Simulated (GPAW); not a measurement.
# The C K absorption edge of Ti₃InC

Ti₃InC (space group Pm3̄m, No. 221), a = 4.236 Å. Nearest to the absorbing atom are six Ti at 2.12 Å. The C K edge was computed with LDA in GPAW, from dipole transitions into the empty bands. One of the 20 atoms of the repeated cell carries a core hole, and the excited electron sits in the lowest empty state. The lines are broadened by a Gaussian of 0.9 eV full width that widens to 3.5 eV at 25 eV.

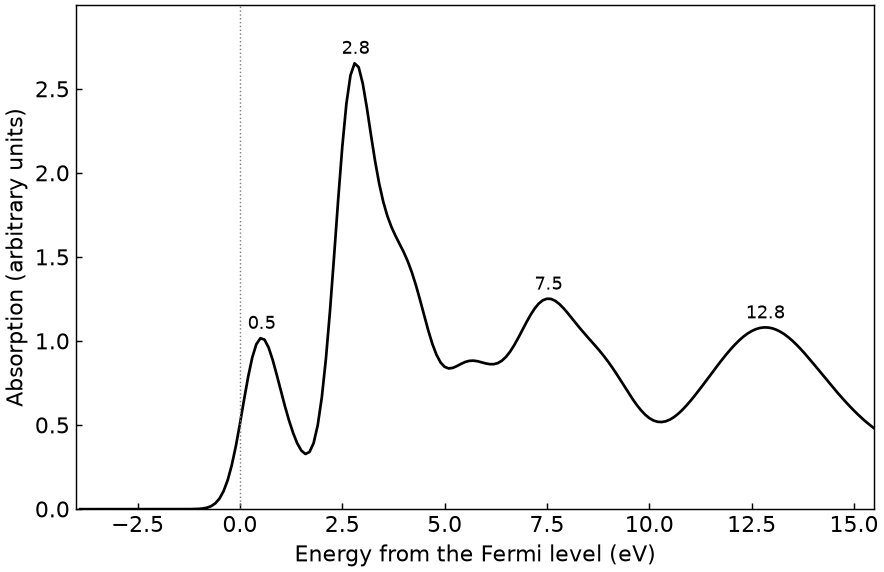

## Questions

1. Which states does this edge probe?
2. Where does the second highest maximum lie, and how high is it beside the highest?
3. At what energy does the absorption peak in the range shown?
4. At what energy does the curve first reach half of its greatest height?

## Answers

1. Since the electron starts in a 1s level, only empty states of p character at the C atom show.
2. At 7.5 eV, with 47 % of the height.
3. 2.8 eV above the Fermi level.
4. At about 2.2 eV.

The cell is small for a core hole: its images are 7.3 Å away. At the upper end the intensity may be too low, as the partial waves used there are incomplete. The structure is taken as given: this run doesn't tell whether it is the form that the compound takes at room conditions.

What the underlying runs cost (GPAW, LDA, Ti3InC, cutoff 430 eV), all on 4 MPI ranks of Arm Neoverse V1, shared host:

| run | atoms | k-mesh | spectrum's k-mesh | empty bands | core hole | wall time |
| --- | --- | --- | --- | --- | --- | --- |
| SCF | 5 | 6×6×6 | – | – | – | 13 s |
| core-level spectrum | 20 | 4×4×4 | 5×5×5 | 243 | XCH | 14 min |
